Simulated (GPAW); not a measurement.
Consider TiZnO3 (R-3).

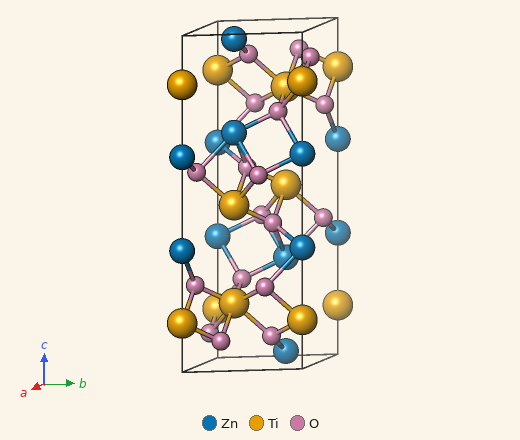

The structure (zinc blue, titanium orange, oxygen pink). Bonds to atoms that aren't drawn are left out. Some periodic images of atoms are drawn too.

```
Zn Ti O
1.0
     2.56460    1.48067    4.69462
    -2.56460    1.48067    4.69462
     0.00000   -2.96135    4.69462
Zn Ti O
2 2 6
Direct
  0.36068 0.36068 0.36068
  0.63932 0.63932 0.63932
  0.14560 0.14560 0.14560
  0.85440 0.85440 0.85440
  0.77646 0.43677 0.05050
  0.43677 0.05050 0.77646
  0.05050 0.77646 0.43677
  0.56323 0.94950 0.22354
  0.22354 0.56323 0.94950
  0.94950 0.22354 0.56323
```

Absorber: atom 1, with 3 O at 2.05 Å and 3 O at 2.26 Å (distorted octahedral, site symmetry 3). Method: GPAW, LDA, full core hole (charged cell), 10-atom cell with 5.1 Å between holes, 5×5×5 k points, dipole transitions, Gaussian full width 1.67 eV up to 4 eV, rising linearly to 3.5 eV at 25 eV.

Question: Predict the near-edge structure at the Zn K edge.

Main maxima up to 30 eV above the zero (height): 6.8 eV (3.02) and 12.2 eV (1.12). A K edge sees empty p states on the absorber. The total-energy difference plus the lowest empty eigenvalue puts the zero at 9672.18 eV. One term is added: -30.82 eV, since the hole is spin-paired here and a spin-polarised one costs that much less in the free atom (computed apart). The photon energy is then 9641.36 eV. The tabulated edge of the element is 9659 eV. The functional and the charged cell's background leave an error in such absolute values: in the free atom LDA prices this hole 19.1 eV below PBE (computed apart), and PBE is itself good to a few eV.

The Zn K spectrum (energy from the lowest empty level; intensity scaled to a mean of 1 over the first 20 eV; polarised curves are means over the symmetry-equivalent atoms):

| E (eV) | isotropic | ε ⊥ c | ε ∥ c |
| --- | --- | --- | --- |
| -2.0 | 0.00 | 0.00 | 0.00 |
| -0.5 | 0.04 | 0.05 | 0.04 |
| 1.0 | 0.21 | 0.20 | 0.21 |
| 2.5 | 0.23 | 0.25 | 0.18 |
| 4.0 | 0.30 | 0.21 | 0.48 |
| 5.5 | 1.55 | 1.00 | 2.66 |
| 7.0 | 2.99 | 3.38 | 2.22 |
| 8.5 | 1.77 | 1.79 | 1.73 |
| 10.0 | 1.25 | 1.27 | 1.21 |
| 11.5 | 1.08 | 1.12 | 1.00 |
| 13.0 | 1.07 | 1.05 | 1.10 |
| 14.5 | 0.88 | 1.00 | 0.65 |
| 16.0 | 0.67 | 0.78 | 0.44 |
| 17.5 | 0.57 | 0.61 | 0.49 |
| 19.0 | 0.57 | 0.55 | 0.62 |
| 20.5 | 0.57 | 0.54 | 0.64 |
| 22.0 | 0.56 | 0.59 | 0.52 |
| 23.5 | 0.52 | 0.57 | 0.42 |
| 25.0 | 0.51 | 0.53 | 0.49 |
| 26.5 | 0.58 | 0.57 | 0.59 |
| 28.0 | 0.60 | 0.62 | 0.57 |
| 29.5 | 0.58 | 0.60 | 0.54 |
| 31.0 | 0.60 | 0.59 | 0.63 |

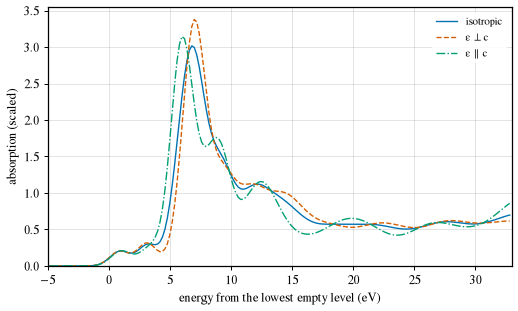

The Zn K edge.

The script folds with a Gaussian, whereas the core hole's own line is a Lorentzian, so the onset is too steep and the first peak too high. The holes are only 5.1 Å apart, so the shape is probably not converged with cell size; no larger cell was run here. The mesh is coarse (0.33 Å⁻¹ between points), so small maxima may be mesh ripples. The structure is a computed Materials Project entry and may be a hypothetical form.

Run times and hardware (GPAW, LDA, TiZnO3, 10 atoms, cutoff 500 eV), all on 4 MPI ranks of Intel Xeon 6975P-C (Granite Rapids), shared host:

| run | k-mesh | spectrum's k-mesh | empty bands | core hole | wall time |
| --- | --- | --- | --- | --- | --- |
| SCF | 6×6×6 | – | – | – | 82 s |
| core-level spectrum | 5×5×5 | 5×5×5 | 77 | FCH | 1.8 min |

[Banner, clock and machine lines of the logs are left out without a mark of their own.]

[Logs are printed without paths, hosts, clocks, repeated set-up lines and the standing remarks that a program may print on its own settings, such as how far it seeks lower states.]

[Hosts, paths, dates, database ids (printed as entryN), source tags and the programs' standing remarks are cut or masked in the printed files.]

[Lists of maxima count a maximum above −3 eV only where it reaches 4 % of the highest in the window and stands out from its surroundings by 2 % of it (1.5 % where it reaches 55 %); shoulders and weaker maxima are passed over, and of the rest the first, up to two pre-edge ones and the few strongest are named.]
